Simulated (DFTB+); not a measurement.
**C4H4N2 (pyrimidine) at DFTB2**

Aim: the electronic atomisation energy of C4H4N2 (pyrimidine) at DFTB2, from 4 runs. 

The results are computed with DFTB+ 25.1.

8 further runs of the same task are left out: 8 set aside as unsound or not needed.

**Measured values to compare with.**

CRC Handbook of Chemistry and Physics quotes, for the gas at 298.15 K: atomisation enthalpy 4488.65 kJ/mol.

The runs below are set against these values where they give the same quantity.

**1. The structure to begin with**

The species is C4H4N2 (10 atoms), meant as a singlet with charge 0. SMILES: `c1cncnc1`. The shape was relaxed beforehand at DFTB2.

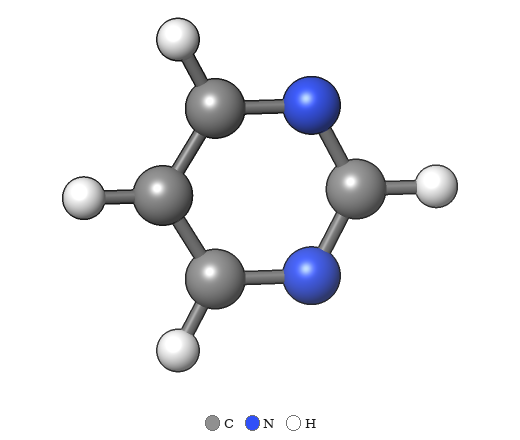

The structure, seen from a chosen angle (carbon grey, nitrogen blue, hydrogen white).

**2. Vibrational wavenumbers at DFTB2**

Input file mol.gen:

```
10 C
C N H
   1  1      0.716645     -0.362849     -0.809448
   2  1     -0.141301     -1.243864     -0.146552
   3  2     -0.980706     -0.816539      0.802083
   4  1     -0.971456      0.491836      1.097242
   5  2     -0.182956      1.405678      0.512258
   6  1      0.657860      0.982304     -0.436899
   7  3      1.406192     -0.711956     -1.588279
   8  3     -0.144649     -2.324017     -0.394554
   9  3     -1.671170      0.846112      1.887540
  10  3      1.311790      1.733055     -0.923709
```

Input file dftb_in.hsd:

```
Geometry = GenFormat {
  <<< "mol.gen"
}
Driver = SecondDerivatives {
  Delta = 0.001
}
Hamiltonian = DFTB {
  SCC = Yes
  SlaterKosterFiles = Type2FileNames {
    Prefix = "slakos/"
    Separator = ""
    Suffix = ".spl"
    LowerCaseTypeName = Yes
  }
  MaxAngularMomentum = {
    C = "p"
    N = "p"
    H = "s"
  }
  SCCTolerance = 1e-09
  Filling = Fermi {
    Temperature [K] = 300
  }
}
Options = {
  WriteResultsTag = Yes
}
InputVersion = 25.1
```

On the command line:

```bash
dftb+ > output.log && modes > modes.log
```

The log of the run:

```text
|  DFTB+ development version (commit: a23bfb2)

Reading input file 'dftb_in.hsd'
Parser version: 14

--------------------------------------------------------------------------------
Reading SK-files:
./slakos/cc.spl
./slakos/cn.spl
./slakos/ch.spl
./slakos/nn.spl
./slakos/nh.spl
./slakos/hh.spl
Done.

Processed input in HSD format written to 'dftb_pin.hsd'

Starting initialization...
--------------------------------------------------------------------------------
OpenMP threads:              1
Chosen random seed:          569267167
Current stacksize:           unlimited
Mode:                        2nd derivatives calculation
Mode:                        Calculated for atoms:
           1           2           3           4           5           6           7           8           9          10
Self consistent charges:     Yes
SCC-tolerance:                 0.100000E-08
Max. scc iterations:                    100
Shell resolved Hubbard:      No
Spin polarisation:           No
Nr. of up electrons:            15.000000
Nr. of down electrons:          15.000000
Periodic boundaries:         No
Electronic solver:           Relatively robust
Mixer:                       Broyden mixer
Mixing parameter:                  0.200000
Nr. of chrg. vec. in memory:            100
Max. SCC-cycles:                        100
Electronic temperature:              0.950045E-03 H      0.258520E-01 eV
Initial charges:             Set automatically (system chrg:   0.000E+00)
Included shells:             C:  s, p
                             N:  s, p
                             H:  s
Extra options:
                             Mulliken analysis
Force type                   original

--------------------------------------------------------------------------------

***  Geometry step: 0

 iSCC Total electronic   Diff electronic      SCC error
    1   -0.13674463E+02    0.00000000E+00    0.45046415E+00
    2   -0.13684372E+02   -0.13674463E+02    0.28331481E+00
    3   -0.13690034E+02   -0.99087893E-02    0.60236751E-01
[... 8 lines of this table left out ...]
   12   -0.13690306E+02   -0.17230661E-12    0.29542591E-09

Total Energy:                      -13.0999621472 H         -356.4681 eV
Extrapolated to 0K:                -13.0999621472 H         -356.4681 eV
Total Mermin free energy:          -13.0999621472 H         -356.4681 eV
Force related energy:              -13.0999621472 H         -356.4681 eV

--------------------------------------------------------------------------------

***  Geometry step: 1

 iSCC Total electronic   Diff electronic      SCC error
    1   -0.13690171E+02    0.00000000E+00    0.36745227E-03
    2   -0.13690171E+02    0.13517746E-03    0.25027609E-03
    3   -0.13690171E+02   -0.33476919E-08    0.45233663E-04
[... 5 lines of this table left out ...]
    9   -0.13690171E+02   -0.17763568E-14    0.74287287E-09

Total Energy:                      -13.0999621482 H         -356.4681 eV
Extrapolated to 0K:                -13.0999621482 H         -356.4681 eV
Total Mermin free energy:          -13.0999621482 H         -356.4681 eV
Force related energy:              -13.0999621482 H         -356.4681 eV

--------------------------------------------------------------------------------

***  Geometry step: 2

 iSCC Total electronic   Diff electronic      SCC error
    1   -0.13690205E+02    0.00000000E+00    0.11912192E-03
    2   -0.13690205E+02   -0.33503331E-04    0.84547696E-04
    3   -0.13690205E+02   -0.64231820E-09    0.22867020E-04
[... 5 lines of this table left out ...]
    9   -0.13690205E+02    0.00000000E+00    0.36688919E-09

Total Energy:                      -13.0999619814 H         -356.4681 eV
Extrapolated to 0K:                -13.0999619814 H         -356.4681 eV
Total Mermin free energy:          -13.0999619814 H         -356.4681 eV
Force related energy:              -13.0999619814 H         -356.4681 eV

--------------------------------------------------------------------------------

***  Geometry step: 3

 iSCC Total electronic   Diff electronic      SCC error
    1   -0.13690273E+02    0.00000000E+00    0.18610447E-03
    2   -0.13690273E+02   -0.68437870E-04    0.12675460E-03
    3   -0.13690273E+02   -0.17925785E-08    0.40200613E-04
[... 5 lines of this table left out ...]
    9   -0.13690273E+02   -0.35527137E-14    0.69286488E-09

Total Energy:                      -13.0999619776 H         -356.4681 eV
Extrapolated to 0K:                -13.0999619776 H         -356.4681 eV
Total Mermin free energy:          -13.0999619776 H         -356.4681 eV
Force related energy:              -13.0999619776 H         -356.4681 eV

--------------------------------------------------------------------------------

***  Geometry step: 4

 iSCC Total electronic   Diff electronic      SCC error
    1   -0.13690162E+02    0.00000000E+00    0.30064712E-03
    2   -0.13690162E+02    0.11071531E-03    0.20475798E-03
    3   -0.13690162E+02   -0.23389415E-08    0.40548087E-04
[... 5 lines of this table left out ...]
    9   -0.13690162E+02    0.35527137E-14    0.77384565E-09

Total Energy:                      -13.0999621447 H         -356.4681 eV
Extrapolated to 0K:                -13.0999621447 H         -356.4681 eV
Total Mermin free energy:          -13.0999621447 H         -356.4681 eV
Force related energy:              -13.0999621447 H         -356.4681 eV

--------------------------------------------------------------------------------

***  Geometry step: 5

[... 7 lines left out ...]
Total Energy:                      -13.0999621437 H         -356.4681 eV
[... 15 lines left out ...]
Total Energy:                      -13.0999621353 H         -356.4681 eV
[... 15 lines left out ...]
Total Energy:                      -13.0999621285 H         -356.4681 eV
[... 15 lines left out ...]
Total Energy:                      -13.0999619916 H         -356.4681 eV
[... 15 lines left out ...]
Total Energy:                      -13.0999619933 H         -356.4681 eV
[... 15 lines left out ...]
Total Energy:                      -13.0999621255 H         -356.4681 eV
[... 15 lines left out ...]
Total Energy:                      -13.0999621328 H         -356.4681 eV
[... 15 lines left out ...]
Total Energy:                      -13.0999622049 H         -356.4681 eV
[... 15 lines left out ...]
Total Energy:                      -13.0999621970 H         -356.4681 eV
[... 15 lines left out ...]
Total Energy:                      -13.0999620456 H         -356.4681 eV
[... 15 lines left out ...]
Total Energy:                      -13.0999620438 H         -356.4681 eV
[... 15 lines left out ...]
Total Energy:                      -13.0999621707 H         -356.4681 eV
[... 15 lines left out ...]
Total Energy:                      -13.0999621787 H         -356.4681 eV
[... 15 lines left out ...]
Total Energy:                      -13.0999621406 H         -356.4681 eV
[... 15 lines left out ...]
Total Energy:                      -13.0999621385 H         -356.4681 eV
[... 15 lines left out ...]
Total Energy:                      -13.0999619780 H         -356.4681 eV
[... 15 lines left out ...]
Total Energy:                      -13.0999619807 H         -356.4681 eV
[... 15 lines left out ...]
Total Energy:                      -13.0999621376 H         -356.4681 eV
[... 15 lines left out ...]
Total Energy:                      -13.0999621380 H         -356.4681 eV
[... 15 lines left out ...]
Total Energy:                      -13.0999621514 H         -356.4681 eV
[... 15 lines left out ...]
Total Energy:                      -13.0999621495 H         -356.4681 eV
[... 15 lines left out ...]
Total Energy:                      -13.0999621116 H         -356.4681 eV
[... 15 lines left out ...]
Total Energy:                      -13.0999621202 H         -356.4681 eV
[... 15 lines left out ...]
Total Energy:                      -13.0999621530 H         -356.4681 eV
[... 15 lines left out ...]
Total Energy:                      -13.0999621550 H         -356.4681 eV
[... 15 lines left out ...]
Total Energy:                      -13.0999621430 H         -356.4681 eV
[... 15 lines left out ...]
Total Energy:                      -13.0999621379 H         -356.4681 eV
[... 15 lines left out ...]
Total Energy:                      -13.0999619794 H         -356.4681 eV
[... 15 lines left out ...]
Total Energy:                      -13.0999619813 H         -356.4681 eV
[... 15 lines left out ...]
Total Energy:                      -13.0999621289 H         -356.4681 eV
[... 15 lines left out ...]
Total Energy:                      -13.0999621365 H         -356.4681 eV
[... 15 lines left out ...]
Total Energy:                      -13.0999622975 H         -356.4681 eV
[... 15 lines left out ...]
Total Energy:                      -13.0999623084 H         -356.4681 eV
[... 15 lines left out ...]
Total Energy:                      -13.0999623403 H         -356.4681 eV
[... 15 lines left out ...]
Total Energy:                      -13.0999623333 H         -356.4681 eV
[... 15 lines left out ...]
Total Energy:                      -13.0999622942 H         -356.4681 eV
[... 15 lines left out ...]
Total Energy:                      -13.0999622811 H         -356.4681 eV
[... 15 lines left out ...]
Total Energy:                      -13.0999623486 H         -356.4681 eV
[... 15 lines left out ...]
Total Energy:                      -13.0999623603 H         -356.4681 eV
[... 15 lines left out ...]
Total Energy:                      -13.0999622243 H         -356.4681 eV
[... 8 lines left out ...]
 iSCC Total electronic   Diff electronic      SCC error
[... 6 lines left out ...]
Total Energy:                      -13.0999622338 H         -356.4681 eV
[... 8 lines left out ...]
 iSCC Total electronic   Diff electronic      SCC error
[... 6 lines left out ...]
Total Energy:                      -13.0999623528 H         -356.4681 eV
[... 8 lines left out ...]
 iSCC Total electronic   Diff electronic      SCC error
[... 6 lines left out ...]
Total Energy:                      -13.0999623428 H         -356.4681 eV
[... 8 lines left out ...]
 iSCC Total electronic   Diff electronic      SCC error
[... 6 lines left out ...]
Total Energy:                      -13.0999623083 H         -356.4681 eV
[... 8 lines left out ...]
 iSCC Total electronic   Diff electronic      SCC error
[... 6 lines left out ...]
Total Energy:                      -13.0999623042 H         -356.4681 eV
[... 8 lines left out ...]
 iSCC Total electronic   Diff electronic      SCC error
[... 6 lines left out ...]
Total Energy:                      -13.0999623305 H         -356.4681 eV
[... 1 line left out ...]
Total Mermin free energy:          -13.0999623305 H         -356.4681 eV
Force related energy:              -13.0999623305 H         -356.4681 eV

--------------------------------------------------------------------------------

***  Geometry step: 51

 iSCC Total electronic   Diff electronic      SCC error
    1   -0.13690213E+02    0.00000000E+00    0.99800874E-04
    2   -0.13690213E+02    0.51718866E-04    0.71643549E-04
    3   -0.13690213E+02   -0.95768193E-09    0.24589799E-04
[... 5 lines of this table left out ...]
    9   -0.13690213E+02   -0.17763568E-14    0.49328408E-09

Total Energy:                      -13.0999623287 H         -356.4681 eV
Extrapolated to 0K:                -13.0999623287 H         -356.4681 eV
Total Mermin free energy:          -13.0999623287 H         -356.4681 eV
Force related energy:              -13.0999623287 H         -356.4681 eV

--------------------------------------------------------------------------------

***  Geometry step: 52

 iSCC Total electronic   Diff electronic      SCC error
    1   -0.13690296E+02    0.00000000E+00    0.16112506E-03
    2   -0.13690296E+02   -0.83577160E-04    0.11568766E-03
    3   -0.13690296E+02   -0.67842976E-09    0.24360330E-04
[... 5 lines of this table left out ...]
    9   -0.13690296E+02    0.35527137E-14    0.55516924E-09

Total Energy:                      -13.0999622905 H         -356.4681 eV
Extrapolated to 0K:                -13.0999622905 H         -356.4681 eV
Total Mermin free energy:          -13.0999622905 H         -356.4681 eV
Force related energy:              -13.0999622905 H         -356.4681 eV

--------------------------------------------------------------------------------

***  Geometry step: 53

 iSCC Total electronic   Diff electronic      SCC error
    1   -0.13690181E+02    0.00000000E+00    0.22266945E-03
    2   -0.13690181E+02    0.11536078E-03    0.15984150E-03
    3   -0.13690181E+02   -0.10388490E-08    0.29568546E-04
[... 5 lines of this table left out ...]
    9   -0.13690181E+02    0.53290705E-14    0.71085660E-09

Total Energy:                      -13.0999622961 H         -356.4681 eV
Extrapolated to 0K:                -13.0999622961 H         -356.4681 eV
Total Mermin free energy:          -13.0999622961 H         -356.4681 eV
Force related energy:              -13.0999622961 H         -356.4681 eV

--------------------------------------------------------------------------------

***  Geometry step: 54

 iSCC Total electronic   Diff electronic      SCC error
    1   -0.13690289E+02    0.00000000E+00    0.11076401E-03
    2   -0.13690289E+02   -0.10760752E-03    0.78315358E-04
    3   -0.13690289E+02   -0.54614979E-09    0.15513560E-04
[... 6 lines of this table left out ...]
   10   -0.13690289E+02    0.35527137E-14    0.44100501E-10

Total Energy:                      -13.0999623093 H         -356.4681 eV
Extrapolated to 0K:                -13.0999623093 H         -356.4681 eV
Total Mermin free energy:          -13.0999623093 H         -356.4681 eV
Force related energy:              -13.0999623093 H         -356.4681 eV

--------------------------------------------------------------------------------

***  Geometry step: 55

 iSCC Total electronic   Diff electronic      SCC error
    1   -0.13690189E+02    0.00000000E+00    0.18194612E-03
    2   -0.13690189E+02    0.99880357E-04    0.13082370E-03
    3   -0.13690189E+02   -0.82860119E-09    0.25408827E-04
[... 6 lines of this table left out ...]
   10   -0.13690189E+02    0.00000000E+00    0.25816460E-10

Total Energy:                      -13.0999623133 H         -356.4681 eV
Extrapolated to 0K:                -13.0999623133 H         -356.4681 eV
Total Mermin free energy:          -13.0999623133 H         -356.4681 eV
Force related energy:              -13.0999623133 H         -356.4681 eV

--------------------------------------------------------------------------------

***  Geometry step: 56

 iSCC Total electronic   Diff electronic      SCC error
    1   -0.13690296E+02    0.00000000E+00    0.18651003E-03
    2   -0.13690296E+02   -0.10727925E-03    0.13422489E-03
    3   -0.13690296E+02   -0.69103656E-09    0.25034592E-04
[... 6 lines of this table left out ...]
   10   -0.13690296E+02    0.35527137E-14    0.15523027E-10

Total Energy:                      -13.0999622948 H         -356.4681 eV
Extrapolated to 0K:                -13.0999622948 H         -356.4681 eV
Total Mermin free energy:          -13.0999622948 H         -356.4681 eV
Force related energy:              -13.0999622948 H         -356.4681 eV

--------------------------------------------------------------------------------

***  Geometry step: 57

 iSCC Total electronic   Diff electronic      SCC error
    1   -0.13690181E+02    0.00000000E+00    0.19124632E-03
    2   -0.13690181E+02    0.11468339E-03    0.13769446E-03
    3   -0.13690181E+02   -0.10554331E-08    0.32944641E-04
[... 6 lines of this table left out ...]
   10   -0.13690181E+02   -0.53290705E-14    0.17325474E-10

Total Energy:                      -13.0999622849 H         -356.4681 eV
Extrapolated to 0K:                -13.0999622849 H         -356.4681 eV
Total Mermin free energy:          -13.0999622849 H         -356.4681 eV
Force related energy:              -13.0999622849 H         -356.4681 eV

--------------------------------------------------------------------------------

***  Geometry step: 58

 iSCC Total electronic   Diff electronic      SCC error
    1   -0.13690202E+02    0.00000000E+00    0.58872557E-04
    2   -0.13690202E+02   -0.20153445E-04    0.32303899E-04
    3   -0.13690202E+02   -0.33611691E-09    0.80682934E-05
[... 5 lines of this table left out ...]
    9   -0.13690202E+02   -0.35527137E-14    0.31777558E-09

Total Energy:                      -13.0999623334 H         -356.4681 eV
Extrapolated to 0K:                -13.0999623334 H         -356.4681 eV
Total Mermin free energy:          -13.0999623334 H         -356.4681 eV
Force related energy:              -13.0999623334 H         -356.4681 eV

--------------------------------------------------------------------------------

***  Geometry step: 59

 iSCC Total electronic   Diff electronic      SCC error
    1   -0.13690276E+02    0.00000000E+00    0.13949689E-03
    2   -0.13690276E+02   -0.74348744E-04    0.10027565E-03
    3   -0.13690276E+02   -0.69525719E-09    0.23092095E-04
[... 6 lines of this table left out ...]
   10   -0.13690276E+02    0.00000000E+00    0.24350966E-10

Total Energy:                      -13.0999623267 H         -356.4681 eV
Extrapolated to 0K:                -13.0999623267 H         -356.4681 eV
Total Mermin free energy:          -13.0999623267 H         -356.4681 eV
Force related energy:              -13.0999623267 H         -356.4681 eV

Second derivatives completed
Hessian matrix written to hessian.out
Born charges matrix written to born.out

--------------------------------------------------------------------------------
--------------------------------------------------------------------------------
Pre-SCC initialisation                 +       0.01 (  1.6%)       0.02 (  1.1%)
SCC                                    +       0.65 ( 90.6%)       1.29 ( 95.4%)
Post-SCC processing                    +       0.05 (  7.2%)       0.04 (  3.2%)
--------------------------------------------------------------------------------
Missing                                +       0.00 (  0.5%)       0.01 (  0.4%)
Total                                  =       0.72 (100.0%)       1.36 (100.0%)
--------------------------------------------------------------------------------
```

It wrote modes.log:

```text
|  DFTB+ (MODES 0.03)

Interpreting input file 'modes_in.hsd'
--------------------------------------------------------------------------------
--------------------------------------------------------------------------------

Starting main program

 Vibrational modes
      freq.
Mode  cm-1
    1   -0.00
    2   -0.00
    3    0.00
    4    0.00
    5    0.00
    6    0.00
    7  330.77
    8  382.74
    9  643.11
   10  681.35
   11  706.99
   12  775.64
   13  878.73
   14  919.34
   15  936.58
   16 1067.53
   17 1121.61
   18 1177.09
   19 1228.11
   20 1257.63
   21 1363.28
   22 1408.83
   23 1549.29
   24 1619.12
   25 1796.92
   26 1806.25
   27 2919.05
   28 2947.10
   29 2952.12
   30 3059.31
```

It took 1.4 s on 1 thread of Intel Xeon Platinum 8259CL at 2.50GHz (Skylake/Cascade Lake), shared host.

(Part 1 of 2 ends here.)
